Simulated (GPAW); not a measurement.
**Monolayer T-TaS2, strain -4 %: surface electronic structure**

Wanted: the bands by layer, the work function or ionisation potential, and valence spectra of monolayer T-TaS2, strain -4 %. The plain 1×1 cell leaves out the charge-density wave that the real sheet forms. Spin–orbit coupling is left out of the bands unless a step names it.

Method: DFT, PBEsol, PAW datasets of GPAW, plane waves, scalar-relativistic, in GPAW 26.7.0.

**1. The starting structure**

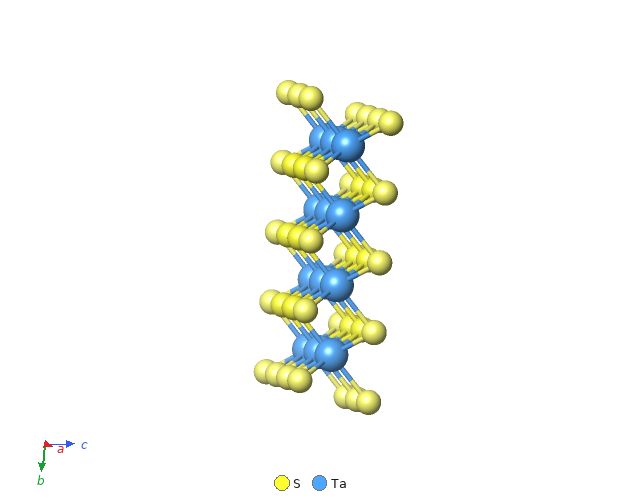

The cell as given, from the side, with the c axis across the page (sulfur yellow, tantalum blue). 2×3×1 cells are drawn. Some periodic images of atoms are drawn too.

The cell holds 3 atoms: 2 S and 1 Ta. Cell: a = 3.216 Å, b = 3.216 Å, c = 17.930 Å, α = 90.0°, β = 90.0°, γ = 120.0°. It derives from TaS2. How the cell was made: sheets cut from a layered crystal; 1 sheet; biaxial strain (%): -4. Regions: L1, 1 atom (1 S); L2, 1 atom (1 Ta); L3, 1 atom (1 S). Vacuum lies along c.

Coordinates:

```xyz
3
Lattice="3.2160 0.0000 0.0000 -1.6080 2.7851 0.0000 0.0000 0.0000 17.9300" Properties=species:S:1:pos:R:3
S     0.0000    1.8568   10.4300
Ta    0.0000    0.0000    8.9650
S     1.6080    0.9284    7.5000
```

**2. Relaxing the atoms**

Levels and vacuum steps follow bond lengths, so the atoms are relaxed first.

run.py

```python
import json
import numpy as np
from ase import Atoms
from ase.parallel import paropen
from gpaw import GPAW, PW, FermiDirac, Mixer, MixerDif, setup_paths
from ase.constraints import FixAtoms
from ase.optimize import BFGS

setup_paths.insert(0, '.')
atoms = Atoms(['S', 'Ta', 'S'],
              cell=[[3.216, 0.0, 0.0], [-1.608, 2.785138, 0.0], [0.0, 0.0, 17.93]],
              scaled_positions=[[0.333333, 0.666667, 0.581707], [0.0, 0.0, 0.5], [0.666667, 0.333333, 0.418293]],
              pbc=(True, True, True),
              magmoms=[0.0, -0.6, 0.0])
params = dict(mode=PW(420),
              xc='PBEsol',
              kpts={'size': (6, 6, 1), 'gamma': True},
              occupations=FermiDirac(0.02),
              nbands=-8,
              maxiter=200,
              txt='gs.txt',
              mixer=MixerDif(0.05, 8, 80))
atoms.calc = calc = GPAW(**params)
opt = BFGS(atoms, trajectory='relax.traj', logfile='relax.log')
done = opt.run(fmax=0.03, steps=45)
atoms.get_potential_energy()
ef = calc.get_fermi_level()
nk, ns = len(calc.get_ibz_k_points()), calc.get_number_of_spins()
out = dict(free=atoms.get_potential_energy(force_consistent=True), ef=ef, nel=calc.get_number_of_electrons(), cell=atoms.cell[:], frac=atoms.get_scaled_positions(wrap=False),
           eig=[[calc.get_eigenvalues(k, s) for k in range(nk)] for s in range(ns)], forces=atoms.get_forces(apply_constraint=False), moments=atoms.get_magnetic_moments(), done=bool(done))
out['v'] = calc.get_electrostatic_potential().mean(axis=(0, 1))
with paropen('out.json', 'w') as f:
    json.dump(out, f, default=lambda a: a.tolist())
```

Launch:

```sh
$ gpaw-setup -f PBEsol S > setup.log
$ gpaw-setup -f PBEsol Ta > setup.log
$ OMP_NUM_THREADS=1 mpirun -n 4 gpaw python run.py > run.log
```

Numbers of over 12 decimals in the logs are rounded to 6 here.

The program printed:

```text
__  _  _
 | _ |_)|_||  |
 |__||  | ||/\| - 26.7.0

units:  Angstrom and eV
cores:  4
OpenMP: True

Versions:

Paths:

Git-hashes:

OMP_NUM_THREADS: 1

Environment variables:
  GPAW_CPUPY:          False
  GPAW_DEBUG:          False
  GPAW_MPI_BACKEND:    cgpaw
  GPAW_MPI_OPTIONS:    None
  GPAW_NO_C_EXTENSION: False
  GPAW_NO_GPU_MPI:     False
  GPAW_TRACE:          False
  GPAW_USE_GPUS:       False

Input parameters:
  mode=PW(ecut=420.0),
  kpts=MonkhorstPack(size=(6, 6, 1), gamma=True),
  maxiter=200,
  mixer=Pulay(name='pulay', nmaxold=8, beta=0.05, weight=80, sigma=0.015, g_ss=None),
  nbands=-8,
  occupations=Occupations(name='fermi-dirac', width=0.02, fixmagmom=False),
  xc=XC(name='PBEsol')

Diagonalizing LCAO Hamiltonian
Converting LCAO to pw mode

         S

       Ta
            S

Atoms  # Å, Bohr magnetons
|   | symbol |         x |        y |         z |    initial magnetic moments |
|---|--------|-----------|----------|-----------|-----------------------------|
| 0 |      S | -0.000002 | 1.856760 | 10.430007 | ( 0.0000,  0.0000,  0.0000) |
| 1 |     Ta |  0.000000 | 0.000000 |  8.965000 | ( 0.0000,  0.0000, -0.6000) |
| 2 |      S |  1.608002 | 0.928378 |  7.499993 | ( 0.0000,  0.0000,  0.0000) |

Unit cell  # Å
| periodic |         x |        y |         z |   lengths |     angles |
|----------|-----------|----------|-----------|-----------|------------|
|      yes |  3.216000 | 0.000000 |  0.000000 |  3.216000 |  90.000000 |
|      yes | -1.608000 | 2.785138 |  0.000000 |  3.216000 |  90.000000 |
|      yes |  0.000000 | 0.000000 | 17.930000 | 17.930000 | 119.999997 |

Number of symmetries: 2
Symmetry operations  # r_c * U_cc + t_c -> r_c
|   | kind |            matrix            |
|---|------|------------------------------|
| 0 |  E   |  1, 0, 0,  0, 1, 0,  0, 0, 1 |
| 1 |  i   | -1, 0, 0,  0,-1, 0,  0, 0,-1 |

BZ-sampling:
  Number of BZ points: 36
  Number of IBZ points: 20

  Monkhorst-Pack size: [6, 6, 1]
  Monkhorst-Pack shift: [0.083333, 0.083333, 0.0]

K-points  # in reciprocal-cell coordinates
|     |                                coordinates |     weight |
|-----|--------------------------------------------|------------|
|   0 | (  0.00000000,   0.00000000,   0.00000000) | 0.02777778 |
|   1 | (  0.00000000,   0.16666667,   0.00000000) | 0.05555556 |
|   2 | (  0.00000000,   0.33333333,   0.00000000) | 0.05555556 |
|   3 | (  0.00000000,   0.50000000,   0.00000000) | 0.02777778 |
|   4 | (  0.16666667,  -0.33333333,   0.00000000) | 0.05555556 |
|   5 | (  0.16666667,  -0.16666667,   0.00000000) | 0.05555556 |
|   6 | (  0.16666667,   0.00000000,   0.00000000) | 0.05555556 |
|   7 | (  0.16666667,   0.16666667,   0.00000000) | 0.05555556 |
|   8 | (  0.16666667,   0.33333333,   0.00000000) | 0.05555556 |
|   9 | (  0.16666667,   0.50000000,   0.00000000) | 0.05555556 |
| ... |                                            |            |
|  19 | (  0.50000000,   0.50000000,   0.00000000) | 0.02777778 |

Plane wave coefficients: 3191
Cutoff: 420.0 eV

Spin-components: 2 (collinear spins)
Bands:           21
Projectors:      16
Spin-degeneracy: 1
Datatype:        complex128

  Storage: CPU
  Wave functions: 42_887_040 bytes (10_721_760 per core)
  Projectors: 23_485_760 bytes (5_871_440 per core)

Parallelization:
  kpt:    4
  domain: 1
  band:   1

Density:
  Valence electrons: 25.0
  Components: 2
  Grid points: [16 16 90]
  Charge: 0.0  # |e|

Potential:
  Grid points: [16 16 90]

species:
  S:
    name:    Sulfur
    Z:       16.0
    valence: 6
    core:    10
    charge:  0.0  # [|e|]
    compensation charges:
      type: gauss
      rc: 0.24  # [Å]
      lmax: 2
    cutoffs:
      filter: 1.77  # [Å]
      core: 1.66  # [Å]
    projectors
    | kind |    occ | energy [eV] | rcut [Å] |
    |------|--------|-------------|----------|
    |   3s |  2.000 |     -17.192 |    0.974 |
    |   3p |  4.000 |      -6.978 |    0.979 |
    |    s |        |      10.020 |    0.974 |
    |    p |        |      20.234 |    0.979 |
    |    d |        |       0.000 |    0.900 |

    Using partial waves for S as LCAO basis

  Ta:
    name:    Tantalum
    Z:       73.0
    valence: 13
    core:    60
    charge:  0.0  # [|e|]
    compensation charges:
      type: gauss
      rc: 0.42  # [Å]
      lmax: 2
    cutoffs:
      filter: 2.36  # [Å]
      core: 3.45  # [Å]
    projectors
    | kind |    occ | energy [eV] | rcut [Å] |
    |------|--------|-------------|----------|
    |   5s |  2.000 |     -72.818 |    1.365 |
    |   6s |  2.000 |      -5.457 |    1.365 |
    |   5p |  6.000 |     -39.444 |    1.349 |
    |   6p |  0.000 |      -1.369 |    1.349 |
    |   5d |  3.000 |      -3.632 |    1.307 |
    |    d |        |      23.579 |    1.307 |

    Using partial waves for Ta as LCAO basis

Reference energy: -445726.538969  # eV

eigensolver:
  PPCG
  Converge bands: occupied
  niter=2

density mixing:
  Pulay-Mixer
  Linear mixing parameters: 0.05
  Old densities: 8
  Fourier metric: weight=80, sigma=0.015

occupation numbers:
  Fermi-Dirac:
    width: 0.0200  # eV

poisson solver:
  ecut: 3360.0  # eV

xc functional:
  name: PBEsol with 2 nearest neighbor stencil

Initialization done in: 1.009 s

convergence criteria:
- Maximum [total energy] change in last 3 cyles: 0.0005 eV / valence electron
- Maximum integral of absolute [dens]ity change: 0.0001 electrons / valence electron
- Maximum integral of absolute [eigenst]ate change: 4e-08 eV^2 / valence electron
maximum number of iterations: 200

SCF iterations
|iter     |     time |      energy | eigst |  dens |  magmom |
|---------|----------|-------------|-------|-------|---------|
|iter:   1|       0s |  -22.492654 | +0.35 |       |  -0.5989|
|iter:   2|       1s |  -22.477082 | -1.05 | -1.07 |  -0.5829|
|iter:   3|       2s |  -22.105428 | -1.43 | -1.09 |  -0.4558|
|iter:   4|       3s |  -22.083033 | -2.12 | -1.37 |  -0.3964|
|iter:   5|       3s |  -22.100431 | -2.62 | -1.49 |  -0.2264|
|iter:   6|       4s |  -22.096721 | -3.28 | -1.89 |  -0.2165|
|iter:   7|       5s |  -22.094519c| -3.21 | -2.01 |  -0.1772|
|iter:   8|       6s |  -22.094759c| -4.05 | -2.33 |  -0.1737|
|iter:   9|       7s |  -22.095783c| -4.14 | -2.32 |  -0.1211|
|iter:  10|       8s |  -22.096103c| -4.82 | -2.61 |  -0.1088|
|iter:  11|       8s |  -22.096399c| -4.76 | -2.60 |  -0.0775|
|iter:  12|       9s |  -22.096505c| -5.79 | -2.87 |  -0.0661|
|iter:  13|      10s |  -22.096635c| -5.87 | -2.95 |  -0.0527|
|iter:  14|      11s |  -22.096729c| -5.24 | -2.98 |  -0.0174|
[...]
Forces  # eV/Ang
|        x |        y |        z |
|----------|----------|----------|
|  0.00043 | -0.00023 |  2.08698 |  # S    0
|  0.00000 |  0.00000 |  0.00000 |  # Ta   1
| -0.00043 |  0.00023 | -2.08698 |  # S    2

Force computation time: 0.067  # s

         S

       Ta
            S

Atoms  # Å, Bohr magnetons
|   | symbol |        x |        y |         z |    initial magnetic moments |
|---|--------|----------|----------|-----------|-----------------------------|
| 0 |      S | 0.000005 | 1.856756 | 10.459821 | ( 0.0000,  0.0000, -0.0004) |
| 1 |     Ta | 0.000000 | 0.000000 |  8.965000 | ( 0.0000,  0.0000, -0.0004) |
| 2 |      S | 1.607995 | 0.928382 |  7.470179 | ( 0.0000,  0.0000, -0.0004) |

Unit cell  # Å
| periodic |         x |        y |         z |   lengths |     angles |
|----------|-----------|----------|-----------|-----------|------------|
|      yes |  3.216000 | 0.000000 |  0.000000 |  3.216000 |  90.000000 |
|      yes | -1.608000 | 2.785138 |  0.000000 |  3.216000 |  90.000000 |
|      yes |  0.000000 | 0.000000 | 17.930000 | 17.930000 | 119.999997 |

Initialization done in: 0.256 s

convergence criteria:
- Maximum [total energy] change in last 3 cyles: 0.0005 eV / valence electron
- Maximum integral of absolute [dens]ity change: 0.0001 electrons / valence electron
- Maximum integral of absolute [eigenst]ate change: 4e-08 eV^2 / valence electron
maximum number of iterations: 200

SCF iterations
|iter     |     time |      energy | eigst |  dens |  magmom |
|---------|----------|-------------|-------|-------|---------|
|iter:   1|      16s |  -22.282374 | -1.86 |       |  -0.0010|
|iter:   2|      17s |  -22.261633 | -3.80 | -1.91 |  -0.0010|
|iter:   3|      18s |  -22.225529 | -2.69 | -2.02 |  -0.0009|
|iter:   4|      18s |  -22.226268 | -2.90 | -2.19 |  -0.0010|
|iter:   5|      19s |  -22.206658 | -2.73 | -2.19 |  -0.0010|
|iter:   6|      20s |  -22.205123 | -3.73 | -2.51 |  -0.0011|
|iter:   7|      21s |  -22.204034c| -4.18 | -2.67 |  -0.0012|
|iter:   8|      22s |  -22.203982c| -5.27 | -3.05 |  -0.0013|
|iter:   9|      23s |  -22.203969c| -5.82 | -3.38 |  -0.0014|
|iter:  10|      23s |  -22.203961c| -6.31 | -3.83 |  -0.0016|
|iter:  11|      24s |  -22.203966c| -6.61 | -3.73 |  -0.0018|
|iter:  12|      25s |  -22.203965c| -7.64c| -4.40c|  -0.0019|

Converged in 12 steps
SCF loop duration: 9.395 s (0.783 s/step)
Energy contributions relative to reference atoms: (reference = -445726.538969)

Energy contributions:
  Kinetic:          42.133159
  Coulomb:         -40.019007
  Zero:             -0.197322
  External:          0.000000
  Xc:              -24.116813
  Entropy:          -0.007966
  Spinorbit:         0.000000
  ----------------------------
  Free energy:     -22.207948
  Extrapolated:    -22.203965

dipole moment: (-5.773447, -9.999905, 0.000021)  # |e|*Ang

Total magnetic moment: (0.000000, 0.000000, -0.001895)

Local magnetic moments
|        x |        y |         z |
|----------|----------|-----------|
| 0.000000 | 0.000000 | -0.000152 |  # S    0
| 0.000000 | 0.000000 | -0.000955 |  # Ta   1
| 0.000000 | 0.000000 | -0.000152 |  # S    2

Fermi level: -0.273
Eigenvalues  # (at kpt = [0.000, 0.000, 0.000])
| band index |      eig [eV] | occ [0-1] |      eig [eV] | occ [0-1] |
|------------|---------------|-----------|---------------|-----------|
[...]
|        ... |               |           |               |           |
[...]
No gap
No difference between direct/indirect transitions

Forces  # eV/Ang
|        x |        y |        z |
|----------|----------|----------|
| -0.00002 |  0.00002 |  1.58867 |  # S    0
|  0.00000 |  0.00000 |  0.00000 |  # Ta   1
|  0.00002 | -0.00002 | -1.58867 |  # S    2

Force computation time: 0.065  # s

         S

       Ta
            S

Atoms  # Å, Bohr magnetons
|   | symbol |        x |         y |         z |    initial magnetic moments |
|---|--------|----------|-----------|-----------|-----------------------------|
| 0 |      S | 0.000003 |  1.856758 | 10.554870 | ( 0.0000,  0.0000, -0.0002) |
| 1 |     Ta | 0.000000 | -0.000000 |  8.965000 | ( 0.0000,  0.0000, -0.0010) |
| 2 |      S | 1.607997 |  0.928380 |  7.375130 | ( 0.0000,  0.0000, -0.0002) |

Unit cell  # Å
| periodic |         x |        y |         z |   lengths |     angles |
|----------|-----------|----------|-----------|-----------|------------|
|      yes |  3.216000 | 0.000000 |  0.000000 |  3.216000 |  90.000000 |
|      yes | -1.608000 | 2.785138 |  0.000000 |  3.216000 |  90.000000 |
|      yes |  0.000000 | 0.000000 | 17.930000 | 17.930000 | 119.999997 |

Initialization done in: 0.258 s

convergence criteria:
- Maximum [total energy] change in last 3 cyles: 0.0005 eV / valence electron
- Maximum integral of absolute [dens]ity change: 0.0001 electrons / valence electron
- Maximum integral of absolute [eigenst]ate change: 4e-08 eV^2 / valence electron
maximum number of iterations: 200

SCF iterations
|iter     |     time |      energy | eigst |  dens |  magmom |
|---------|----------|-------------|-------|-------|---------|
|iter:   1|      26s |  -23.238219 | -0.85 |       |  -0.0025|
|iter:   2|      26s |  -22.983141 | -2.68 | -1.35 |  -0.0025|
|iter:   3|      27s |  -22.623863 | -1.86 | -1.48 |  -0.0026|
|iter:   4|      28s |  -22.455551 | -1.83 | -1.74 |  -0.0027|
|iter:   5|      29s |  -22.386817 | -2.09 | -1.73 |  -0.0028|
|iter:   6|      30s |  -22.371836 | -2.77 | -1.98 |  -0.0027|
|iter:   7|      31s |  -22.354461 | -2.71 | -1.92 |  -0.0025|
|iter:   8|      31s |  -22.354421 | -3.89 | -2.54 |  -0.0024|
|iter:   9|      32s |  -22.353512c| -4.19 | -2.54 |  -0.0023|
|iter:  10|      33s |  -22.353323c| -4.95 | -3.00 |  -0.0023|
|iter:  11|      34s |  -22.353308c| -5.71 | -3.34 |  -0.0021|
|iter:  12|      35s |  -22.353303c| -6.45 | -3.68 |  -0.0020|
|iter:  13|      36s |  -22.353303c| -7.38 | -4.19c|  -0.0020|
|iter:  14|      36s |  -22.353304c| -7.59c| -4.22c|  -0.0018|

Converged in 14 steps
SCF loop duration: 11.327 s (0.809 s/step)
Energy contributions relative to reference atoms: (reference = -445726.538969)

Energy contributions:
  Kinetic:          26.345056
  Coulomb:         -26.874688
  Zero:             -0.175169
  External:          0.000000
  Xc:              -21.645429
  Entropy:          -0.006148
  Spinorbit:         0.000000
  ----------------------------
  Free energy:     -22.356377
  Extrapolated:    -22.353304

dipole moment: (-5.777622, -10.007136, -0.000007)  # |e|*Ang

Total magnetic moment: (0.000000, 0.000000, -0.001810)

Local magnetic moments
|        x |        y |         z |
|----------|----------|-----------|
| 0.000000 | 0.000000 | -0.000185 |  # S    0
| 0.000000 | 0.000000 | -0.000773 |  # Ta   1
| 0.000000 | 0.000000 | -0.000185 |  # S    2

Fermi level: -0.451
Eigenvalues  # (at kpt = [0.000, 0.000, 0.000])
| band index |      eig [eV] | occ [0-1] |      eig [eV] | occ [0-1] |
|------------|---------------|-----------|---------------|-----------|
[...]
|        ... |               |           |               |           |
[...]
|         13 |        -0.133 |     0.000 |        -0.134 |     0.000 |
|         14 |        -0.133 |     0.000 |        -0.134 |     0.000 |
|         15 |         3.701 |     0.000 |         3.701 |     0.000 |
|         16 |         3.701 |     0.000 |         3.701 |     0.000 |
|         17 |         4.090 |     0.000 |         4.090 |     0.000 |
|         18 |         4.285 |     0.000 |         4.285 |     0.000 |
|         19 |         5.098 |     0.000 |         5.098 |     0.000 |
|         20 |         5.441 |     0.000 |         5.441 |     0.000 |

No gap
No difference between direct/indirect transitions

Forces  # eV/Ang
|        x |        y |        z |
|----------|----------|----------|
| -0.00002 |  0.00001 | -0.02010 |  # S    0
|  0.00000 |  0.00000 |  0.00000 |  # Ta   1
|  0.00002 | -0.00001 |  0.02010 |  # S    2

Force computation time: 0.068  # s
```

The job ended after 40 s (4 MPI ranks of Arm Neoverse V2, shared host; 2.6 min of CPU time).

Step by step:

| step | energy less that of the first step (eV) | largest force (eV/Å) |
| --- | --- | --- |
| 1 | 0.0000 | 2.0870 |
| 2 | -0.1072 | 1.5887 |
| 3 | -0.2566 | 0.0201 |

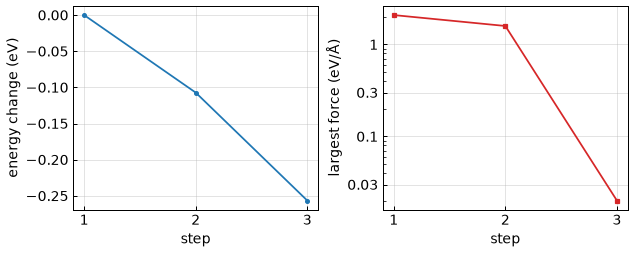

Energy and largest force along the relaxation.

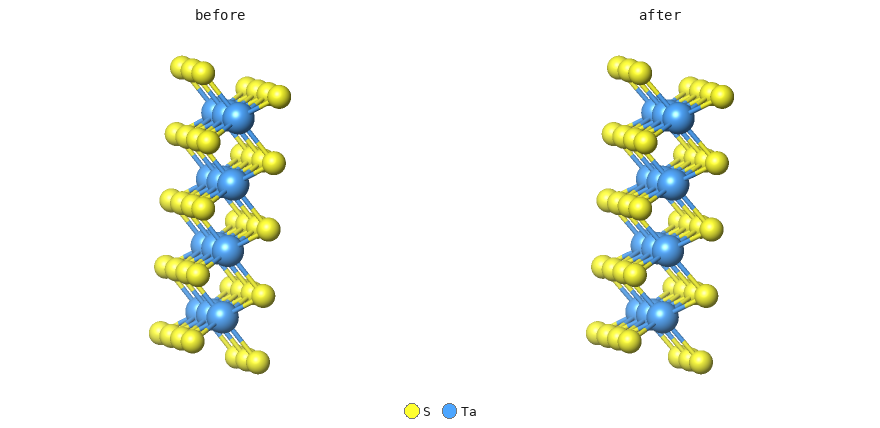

The structure before and after the relaxation, drawn at the same scale.

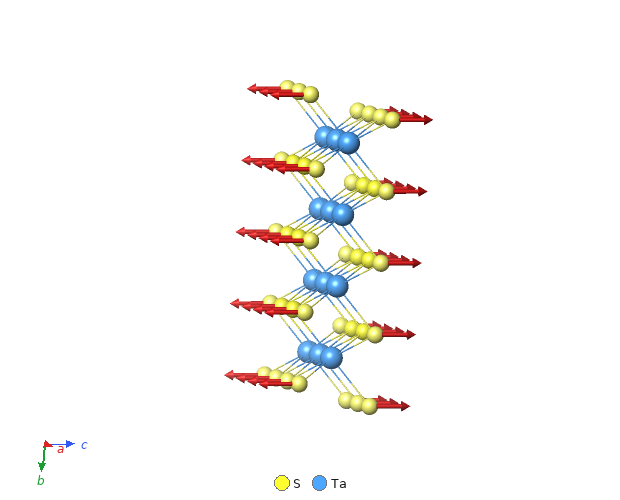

Displacements in the relaxation, exaggerated; the longest in the cell stands for 0.12 Å. 2×3×1 cells are drawn. Some periodic images of atoms are drawn too.

The atoms that moved most (Å):

| atom | dx | dy | dz | length |
| --- | --- | --- | --- | --- |
| S1 | 0.000 | 0.000 | 0.125 | 0.125 |
| S3 | 0.000 | 0.000 | -0.125 | 0.125 |

The relaxed structure:

```cif
data_structure
_symmetry_space_group_name_H-M 'P 1'
_symmetry_Int_Tables_number 1
_cell_length_a 3.2160
_cell_length_b 3.2160
_cell_length_c 17.9300
_cell_angle_alpha 90.000
_cell_angle_beta 90.000
_cell_angle_gamma 120.000
_cell_volume 160.60
loop_
_atom_site_label
_atom_site_type_symbol
_atom_site_fract_x
_atom_site_fract_y
_atom_site_fract_z
_atom_site_occupancy
S1 S 0.33333 0.66667 0.58867 1
Ta2 Ta 0.00000 0.00000 0.50000 1
S3 S 0.66667 0.33333 0.41133 1
```

This step gave:

| Item | Value |
| --- | --- |
| free energy | -22.36 eV |
| Fermi energy | -0.4505 eV |
| site moments | 0, -0.001, 0 μB |
| absolute magnetization | 0 μB |
| work function, upper face | 5.047 eV |
| work function, lower face | 5.047 eV |

The relaxation ends 86 meV an atom lower, with a reported largest force of 0.020 eV/Å.

(Part 1 of 2 ends here.)

[Logs are printed without paths, hosts, clocks, repeated set-up lines and the standing remarks that a program may print on its own settings, such as how far it seeks lower states.]

[Hosts, paths, dates, database ids (printed as entryN), source tags and the programs' standing remarks are cut or masked in the printed files.]

[Maps of the electrostatic potential energy from the unnamed code leave out the sawtooth potential of an applied field or a dipole correction, so their vacuum need not be flat; work functions include it.]
